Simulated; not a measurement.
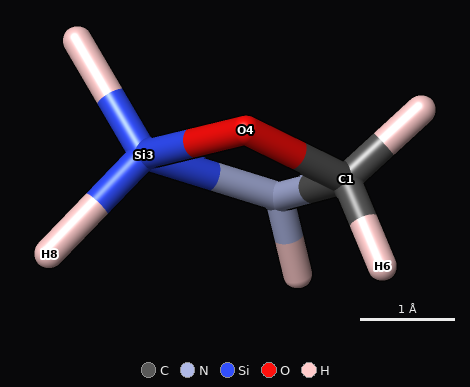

*The structure as given in the input (stick view, seen at a tilt; atoms are numbered from 1 in the order of the input).*

# Molecular dynamics of CH5NOSi

System: CH5NOSi.
Method: RKS BLYP-d4/def2-SVP.

The geometry comes from this level: PBE0-D4/def2-TZVP. Figures and captions count atoms from 1; the log counts them from 0 in places.

**Input**
```yaml
crystal:
  periodic: [false, false, false]
  atoms:
    - {symbol: C, position_ang: [-0.800821, 0.729622, 0.121725]}
    - {symbol: N, position_ang: [-0.090764, 0.038960, -0.961183]}
    - {symbol: Si, position_ang: [0.727212, -0.867051, 0.259505]}
    - {symbol: O, position_ang: [-0.320789, -0.023690, 1.246060]}
    - {symbol: H, position_ang: [-1.889661, 0.630652, 0.053917]}
    - {symbol: H, position_ang: [-0.531625, 1.788521, 0.220586]}
    - {symbol: H, position_ang: [0.287348, 0.591764, -1.711296]}
    - {symbol: H, position_ang: [2.176211, -0.596611, 0.480837]}
    - {symbol: H, position_ang: [0.531488, -2.338466, 0.272851]}
basis:
  gaussian: {orbitals: def2-SVP}
hamiltonian: {xc: {name: BLYP}, dispersion: d4}
md: {timestep: 1 fs, n_steps: 20, ensemble: nve, temperature: 700, initial_velocities: maxwell_boltzmann, seed: 931}
```

Machine: 2 threads of Arm Neoverse V1, 23 GiB of memory available, shared host.

Run as:
```bash
dft run in.yaml --threads 2 --pin off --events-out ev --progress --plain --max-ram 4352MiB
```

**Output**
```
Functional definition: BLYP
  name "BLYP"
  cite "Becke, Phys. Rev. A 38, 3098 (1988) doi:10.1103/PhysRevA.38.3098"
  cite "Lee, Yang & Parr, Phys. Rev. B 37, 785 (1988) doi:10.1103/PhysRevB.37.785"
  parameter beta = 0.0042
  parameter a = 0.04918
  parameter b = 0.132
  parameter c = 0.2533
  parameter d = 0.349
  exchange = b88_x(beta = beta)
  correlation = lyp_c(a = a, b = b, c = c, d = d)
959 factors; their error is unknown
mean field evaluation 1: about -12515.6096 eV, gradient 7.0e1 eV
mean field evaluation 2: about -12481.1131 eV, gradient 1.4e2 eV
mean field evaluation 4: about -12525.3825 eV, gradient 1.0e1 eV
mean field evaluation 8: about -12525.5682 eV, gradient 1.6e-1 eV
mean field evaluation 16: about -12525.5026 eV, gradient 1.2e-4 eV
mean field -12525.50260902 eV, -460.3037307908 hartree, gradient 1.6e-5 eV, S^2 0.000000; 0 other end points of the search recorded, 0 dependent functions left out
the calculation of the forces begins
reference -12525.50292064 eV, -460.3037422427 hartree; 20, 20 occupied and 65, 65 virtual orbitals, 959 factors
md step     0: t =     0.00 fs  T =   700.0 K  F+E_penalty+E_count = -12525.88228479 eV  E_kin = 0.633374 eV  conserved = -12525.24891079 eV  (26 SCF iters)
these checks for a lower state are left out or cut short: starts, cluster_reference, orbital_swaps, neighbouring_geometries, increment
959 factors; their error is unknown
mean field -12525.48579252 eV, -460.3031127959 hartree, gradient 2.3e-5 eV, S^2 0.000000; 0 other end points of the search recorded, 0 dependent functions left out
[... from here on the field's lines of each further geometry are left out, up to the last ...]
md step     1: t =     1.00 fs  T =   684.2 K  F+E_penalty+E_count = -12525.86495302 eV  E_kin = 0.619035 eV  conserved = -12525.24591757 eV  (30 SCF iters, 3 dispersion substeps)
md step     2: t =     2.00 fs  T =   658.8 K  F+E_penalty+E_count = -12525.84154383 eV  E_kin = 0.596138 eV  conserved = -12525.24540534 eV  (29 SCF iters, 3 dispersion substeps)
md step     3: t =     3.00 fs  T =   631.0 K  F+E_penalty+E_count = -12525.81920342 eV  E_kin = 0.570966 eV  conserved = -12525.24823696 eV  (30 SCF iters, 3 dispersion substeps)
md step     4: t =     4.00 fs  T =   568.6 K  F+E_penalty+E_count = -12525.76195913 eV  E_kin = 0.514484 eV  conserved = -12525.24747483 eV  (29 SCF iters, 3 dispersion substeps)
md step     5: t =     5.00 fs  T =   481.2 K  F+E_penalty+E_count = -12525.67940002 eV  E_kin = 0.435410 eV  conserved = -12525.24398986 eV  (30 SCF iters, 3 dispersion substeps)
md step     6: t =     6.00 fs  T =   419.6 K  F+E_penalty+E_count = -12525.62179661 eV  E_kin = 0.379652 eV  conserved = -12525.24214418 eV  (30 SCF iters, 3 dispersion substeps)
md step     7: t =     7.00 fs  T =   412.7 K  F+E_penalty+E_count = -12525.61703070 eV  E_kin = 0.373412 eV  conserved = -12525.24361906 eV  (30 SCF iters, 3 dispersion substeps)
md step     8: t =     8.00 fs  T =   436.8 K  F+E_penalty+E_count = -12525.64239743 eV  E_kin = 0.395258 eV  conserved = -12525.24713981 eV  (30 SCF iters, 3 dispersion substeps)
md step     9: t =     9.00 fs  T =   439.5 K  F+E_penalty+E_count = -12525.64621441 eV  E_kin = 0.397677 eV  conserved = -12525.24853733 eV  (30 SCF iters, 3 dispersion substeps)
md step    10: t =    10.00 fs  T =   405.5 K  F+E_penalty+E_count = -12525.61167030 eV  E_kin = 0.366878 eV  conserved = -12525.24479206 eV  (30 SCF iters, 3 dispersion substeps)
md step    11: t =    11.00 fs  T =   385.4 K  F+E_penalty+E_count = -12525.59128762 eV  E_kin = 0.348729 eV  conserved = -12525.24255886 eV  (30 SCF iters, 3 dispersion substeps)
md step    12: t =    12.00 fs  T =   406.8 K  F+E_penalty+E_count = -12525.61442037 eV  E_kin = 0.368055 eV  conserved = -12525.24636502 eV  (31 SCF iters, 3 dispersion substeps)
md step    13: t =    13.00 fs  T =   422.3 K  F+E_penalty+E_count = -12525.63052353 eV  E_kin = 0.382072 eV  conserved = -12525.24845140 eV  (30 SCF iters, 3 dispersion substeps)
md step    14: t =    14.00 fs  T =   398.5 K  F+E_penalty+E_count = -12525.60712829 eV  E_kin = 0.360559 eV  conserved = -12525.24656972 eV  (30 SCF iters, 3 dispersion substeps)
md step    15: t =    15.00 fs  T =   359.1 K  F+E_penalty+E_count = -12525.56921806 eV  E_kin = 0.324962 eV  conserved = -12525.24425589 eV  (31 SCF iters, 3 dispersion substeps)
md step    16: t =    16.00 fs  T =   340.0 K  F+E_penalty+E_count = -12525.55146948 eV  E_kin = 0.307623 eV  conserved = -12525.24384690 eV  (31 SCF iters, 3 dispersion substeps)
md step    17: t =    17.00 fs  T =   347.0 K  F+E_penalty+E_count = -12525.55967770 eV  E_kin = 0.313972 eV  conserved = -12525.24570522 eV  (28 SCF iters, 3 dispersion substeps)
md step    18: t =    18.00 fs  T =   351.3 K  F+E_penalty+E_count = -12525.56564155 eV  E_kin = 0.317882 eV  conserved = -12525.24776000 eV  (30 SCF iters, 3 dispersion substeps)
md step    19: t =    19.00 fs  T =   327.5 K  F+E_penalty+E_count = -12525.54224254 eV  E_kin = 0.296290 eV  conserved = -12525.24595299 eV  (30 SCF iters, 3 dispersion substeps)
the calculation of the forces begins
reference -12525.14890410 eV, -460.2907323748 hartree; 20, 20 occupied and 65, 65 virtual orbitals, 959 factors
959 factors; their error is unknown
mean field evaluation 192: about -12525.1486 eV, gradient 1.2e-3 eV
mean field -12525.14858975 eV, -460.2907208226 hartree, gradient 3.4e-5 eV, S^2 0.000000; 1 other end points of the search recorded, 0 dependent functions left out
the calculation of the forces begins
reference -12525.14890410 eV, -460.2907323748 hartree; 20, 20 occupied and 65, 65 virtual orbitals, 959 factors
md step    20: t =    20.00 fs  T =   304.9 K  F+E_penalty+E_count = -12525.51815922 eV  E_kin = 0.275917 eV  conserved = -12525.24224257 eV  (29 SCF iters, 3 dispersion substeps)
```

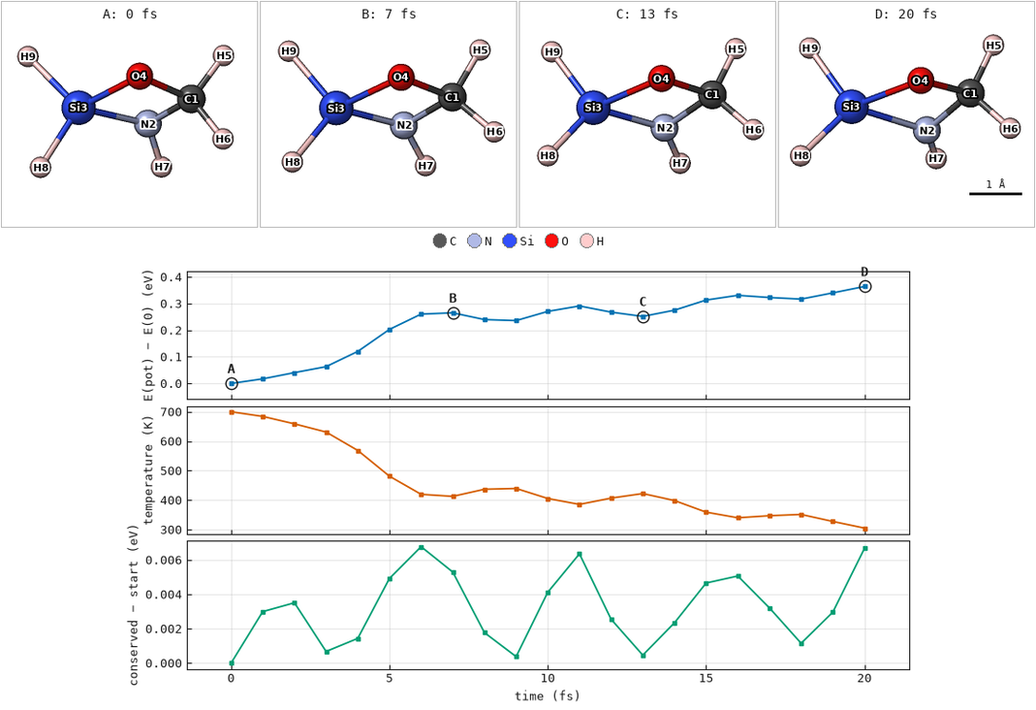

*Frames of the molecular dynamics (ball-and-stick, seen at a tilt) above the curves, on which the letters mark them.*

The trajectory kept here has 21 frames over 20 fs. The temperature starts at 700 K, ranges from 305 to 700 K and averages 368 K over the second half. The potential energy ends 0.364 eV above its first value. The conserved quantity stays within 0.0068 eV. After an unweighted best fit of the last frame on the first, the root-mean-square displacement is 0.23 Å.

```
Total energy: -12525.51847357 eV, -460.3043138024 hartree
Atom 0 at    -0.927168     0.678269     0.124608 Å, force     0.980169     0.250921    -0.702305 eV/Å
Atom 1 at    -0.016616     0.158281    -0.954135 Å, force     0.544518    -2.032072     3.492600 eV/Å
Atom 2 at     0.757462    -0.947794     0.234106 Å, force    -1.582481     1.249849     0.396377 eV/Å
Atom 3 at    -0.298317     0.111495     1.301449 Å, force     0.661288    -1.521198    -1.440032 eV/Å
Atom 4 at    -1.989840     0.342998    -0.011770 Å, force     0.174312     0.086942     0.158653 eV/Å
Atom 5 at    -0.850169     1.780870     0.168754 Å, force    -0.382530     0.301273     0.123779 eV/Å
Atom 6 at     0.137672     0.386565    -1.891758 Å, force    -0.198319     0.850093    -1.949059 eV/Å
Atom 7 at     2.231468    -0.944490     0.651138 Å, force    -0.450158     0.149391    -0.248723 eV/Å
Atom 8 at     0.320285    -2.432225     0.096750 Å, force     0.253201     0.664800     0.168708 eV/Å
Dipole moment:     0.111474    -0.016448    -0.445553 e Å
```

**Trajectory as extended XYZ (Å, eV, eV/Å), 11 of the 21 frames kept, from step=0 to step=20**
```
9
Properties=species:S:1:pos:R:3:forces:R:3 step=0 time_fs=0.0 energy=-12525.88228 temperature=700.0
C    -0.8008    0.7296    0.1217   -0.1034   0.0731  -0.0812
N    -0.0908    0.0390   -0.9612   -0.3254  -0.1122  -0.4390
Si    0.7272   -0.8671    0.2595    1.0580  -1.0403  -0.1278
O    -0.3208   -0.0237    1.2461   -0.5564   0.2674   1.1989
H    -1.8897    0.6307    0.0539   -0.6553   0.0380  -0.0235
H    -0.5316    1.7885    0.2206    0.0619   0.6517   0.0194
H     0.2873    0.5918   -1.7113    0.2448   0.3774  -0.5978
H     2.1762   -0.5966    0.4808    0.2910   0.0292   0.0363
H     0.5315   -2.3385    0.2729   -0.0152  -0.2843   0.0146
9
Properties=species:S:1:pos:R:3:forces:R:3 step=2 time_fs=2.0 energy=-12525.84154 temperature=658.8
C    -0.8140    0.7344    0.1312   -0.2567  -0.0564  -0.2493
N    -0.0674    0.0294   -0.9538   -1.3744   0.3156   0.4247
Si    0.7291   -0.8724    0.2454    1.0823  -1.3994   0.9546
O    -0.3233   -0.0058    1.2537   -0.1101   0.0488   0.8352
H    -1.9072    0.5905    0.0489   -0.3341   0.0280  -0.0690
H    -0.6219    1.8340    0.2230    0.2037  -0.0981  -0.1032
H     0.2361    0.5961   -1.6943    0.7429   0.9093  -1.6655
H     2.1925   -0.6308    0.5323   -0.0369  -0.0371  -0.0956
H     0.4951   -2.3734    0.2642    0.0832   0.2894  -0.0320
9
Properties=species:S:1:pos:R:3:forces:R:3 step=4 time_fs=4.0 energy=-12525.76196 temperature=568.6
C    -0.8280    0.7390    0.1398   -0.6855  -0.1258  -0.3742
N    -0.0476    0.0210   -0.9458   -1.3789   2.5128  -1.4829
Si    0.7324   -0.8796    0.2326    1.1242  -1.5642   1.9677
O    -0.3262    0.0122    1.2633    0.2409  -0.1289   0.4168
H    -1.9368    0.5518    0.0415    0.3166   0.1123  -0.0566
H    -0.7043    1.8759    0.2216    0.3457  -0.8204  -0.1711
H     0.2103    0.6293   -1.7329    0.1940  -0.5236  -0.0064
H     2.2076   -0.6663    0.5801   -0.3210  -0.0773  -0.2267
H     0.4618   -2.3979    0.2544    0.1639   0.6151  -0.0666
9
Properties=species:S:1:pos:R:3:forces:R:3 step=6 time_fs=6.0 energy=-12525.62180 temperature=419.6
C    -0.8442    0.7431    0.1473   -0.7389  -0.5693  -0.5388
N    -0.0316    0.0194   -0.9417   -1.5220   3.7456  -2.5600
Si    0.7373   -0.8889    0.2224    0.9086  -1.3182   2.6152
O    -0.3284    0.0300    1.2739    0.4997  -0.2874  -0.0087
H    -1.9552    0.5172    0.0318    0.5885   0.1568  -0.0329
H    -0.7735    1.8881    0.2139    0.5053  -0.8933  -0.1471
H     0.1930    0.6446   -1.7740   -0.0249  -1.3487   1.0650
H     2.2108   -0.7047    0.6193   -0.4032  -0.0707  -0.3097
H     0.4347   -2.3998    0.2420    0.1868   0.5851  -0.0830
9
Properties=species:S:1:pos:R:3:forces:R:3 step=8 time_fs=8.0 energy=-12525.64240 temperature=436.8
C    -0.8626    0.7453    0.1530   -0.1920  -1.3504  -0.7251
N    -0.0198    0.0277   -0.9442   -1.7427   3.0653  -1.4556
Si    0.7433   -0.9000    0.2158    0.3008  -0.5502   2.7098
O    -0.3295    0.0470    1.2845    0.6853  -0.4485  -0.4059
H    -1.9526    0.4883    0.0209    0.2832   0.0744  -0.0311
H    -0.8234    1.8678    0.2007    0.6034  -0.2511  -0.0572
H     0.1758    0.6117   -1.7786    0.1757  -0.7346   0.3637
H     2.1992   -0.7457    0.6469   -0.2444  -0.0235  -0.3146
H     0.4145   -2.3800    0.2265    0.1307   0.2186  -0.0840
9
Properties=species:S:1:pos:R:3:forces:R:3 step=10 time_fs=10.0 energy=-12525.61167 temperature=405.5
C    -0.8815    0.7432    0.1564    0.7326  -1.9878  -0.8925
N    -0.0129    0.0443   -0.9505   -1.8587   1.1881   1.1993
Si    0.7498   -0.9118    0.2129   -0.5229   0.5245   2.3621
O    -0.3289    0.0629    1.2941    0.7904  -0.6180  -0.7696
H    -1.9399    0.4620    0.0087   -0.3400  -0.0883  -0.0456
H    -0.8505    1.8385    0.1854    0.5704   0.5957   0.0447
H     0.1658    0.5532   -1.7730    0.5222   0.6793  -1.5854
H     2.1787   -0.7875    0.6626    0.0971   0.0440  -0.2375
H     0.3992   -2.3524    0.2079    0.0088  -0.3375  -0.0755
9
Properties=species:S:1:pos:R:3:forces:R:3 step=12 time_fs=12.0 energy=-12525.61442 temperature=406.8
C    -0.8982    0.7349    0.1569    1.3525  -1.6498  -1.0180
N    -0.0109    0.0644   -0.9539   -1.2895   0.7369   1.3408
Si    0.7555   -0.9230    0.2132   -1.2422   1.3668   1.8668
O    -0.3264    0.0774    1.3018    0.8038  -0.7935  -1.0955
H    -1.9394    0.4326   -0.0051   -0.5989  -0.1189  -0.0013
H    -0.8563    1.8298    0.1716    0.3704   0.5905   0.1132
H     0.1740    0.5159   -1.8211    0.2543   0.4850  -1.0236
H     2.1619   -0.8277    0.6693    0.4395   0.1003  -0.1239
H     0.3842   -2.3373    0.1863   -0.0900  -0.7173  -0.0586
9
Properties=species:S:1:pos:R:3:forces:R:3 step=14 time_fs=14.0 energy=-12525.60713 temperature=398.5
C    -0.9107    0.7215    0.1542    1.2651  -0.5780  -1.1239
N    -0.0124    0.0867   -0.9540   -0.3117   0.9027  -0.3596
Si    0.7596   -0.9323    0.2161   -1.6918   1.6185   1.3908
O    -0.3221    0.0899    1.3070    0.7580  -0.9774  -1.3640
H    -1.9599    0.3994   -0.0186   -0.1572   0.0871   0.1447
H    -0.8481    1.8415    0.1622    0.0511  -0.2175   0.1510
H     0.1912    0.4957   -1.9040   -0.3800  -0.3837   1.2512
H     2.1613   -0.8641    0.6711    0.5248   0.1240  -0.0685
H     0.3661   -2.3483    0.1626   -0.0582  -0.5757  -0.0218
9
Properties=species:S:1:pos:R:3:forces:R:3 step=16 time_fs=16.0 energy=-12525.55147 temperature=340.0
C    -0.9191    0.7061    0.1479    0.9368   0.2532  -1.1523
N    -0.0148    0.1113   -0.9548    0.3370   0.1789  -0.4580
Si    0.7614   -0.9394    0.2209   -1.8500   1.4696   0.9821
O    -0.3158    0.1001    1.3088    0.7067  -1.1710  -1.5340
H    -1.9862    0.3695   -0.0267    0.4092   0.3014   0.2765
H    -0.8379    1.8458    0.1584   -0.2426  -0.7561   0.1615
H     0.1947    0.4633   -1.9437   -0.6446  -0.3525   1.7971
H     2.1799   -0.8958    0.6700    0.2647   0.1265  -0.1160
H     0.3461   -2.3803    0.1381    0.0828  -0.0499   0.0430
9
Properties=species:S:1:pos:R:3:forces:R:3 step=18 time_fs=18.0 energy=-12525.56564 temperature=351.3
C    -0.9245    0.6915    0.1379    0.8300   0.4891  -1.0241
N    -0.0164    0.1362   -0.9565    0.5038  -1.0819   1.4178
Si    0.7606   -0.9445    0.2270   -1.7813   1.2957   0.6567
O    -0.3079    0.1074    1.3070    0.6790  -1.3644  -1.5629
H    -1.9979    0.3506   -0.0244    0.5491   0.3101   0.2814
H    -0.8367    1.8229    0.1608   -0.3949  -0.5437   0.1459
H     0.1747    0.4189   -1.9199   -0.4537   0.3194   0.1738
H     2.2083   -0.9227    0.6644   -0.1449   0.1319  -0.2040
H     0.3292   -2.4144    0.1152    0.2129   0.4438   0.1154
9
Properties=species:S:1:pos:R:3:forces:R:3 step=20 time_fs=20.0 energy=-12525.51816 temperature=304.9
C    -0.9272    0.6783    0.1246    0.9802   0.2509  -0.7023
N    -0.0166    0.1583   -0.9541    0.5445  -2.0321   3.4926
Si    0.7575   -0.9478    0.2341   -1.5825   1.2498   0.3964
O    -0.2983    0.1115    1.3014    0.6613  -1.5212  -1.4400
H    -1.9898    0.3430   -0.0118    0.1743   0.0869   0.1587
H    -0.8502    1.7809    0.1688   -0.3825   0.3013   0.1238
H     0.1377    0.3866   -1.8918   -0.1983   0.8501  -1.9491
H     2.2315   -0.9445    0.6511   -0.4502   0.1494  -0.2487
H     0.3203   -2.4322    0.0968    0.2532   0.6648   0.1687
```

**Results in brief**

```csv
quantity,value
outcome,finished
mean temperature over the second half,368 K
trajectory,"20 steps, 20 fs"
ensemble,nve
temperature in the input,700 K
time step,1 fs
potential energy (last step),−12525.5185 eV
mean-field energy (last step),−12525.1489 eV
dispersion energy (last step),−0.3696 eV
SCF solution under orbital rotations (last step),stable
largest force (length of the vector) (last step),4.077 eV/Å
dipole moment (last step),2.21 D
wall time,27 s (CPU time 52 s)
peak memory,0.38 GiB
```

**Remarks**

So short a trajectory is not equilibrated.
